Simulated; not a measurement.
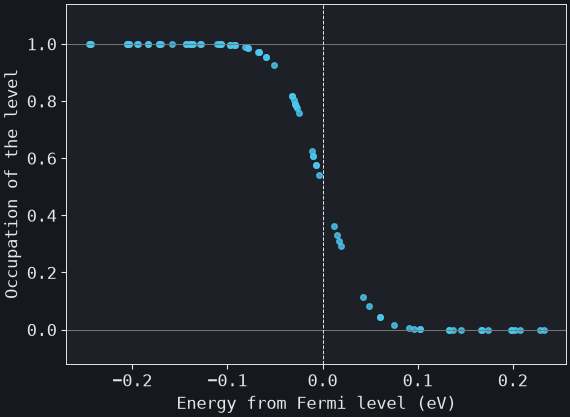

Occupations of the one-electron levels of the k mesh against their energy, from a run on Co, space group P6_3/mmc, 2 atoms in the cell, with the program.

Question: Name the smearing function and its width.

Answer: Gaussian smearing with a width of 0.05 eV. The occupations stay between 0 and 1 and die off fast, as an error function; the slope at the Fermi level is 1/(√π × width).

The run behind this (2 atoms in its input) needed 10 s on one thread of Arm Neoverse V2. The host was shared, and the program was a development build.
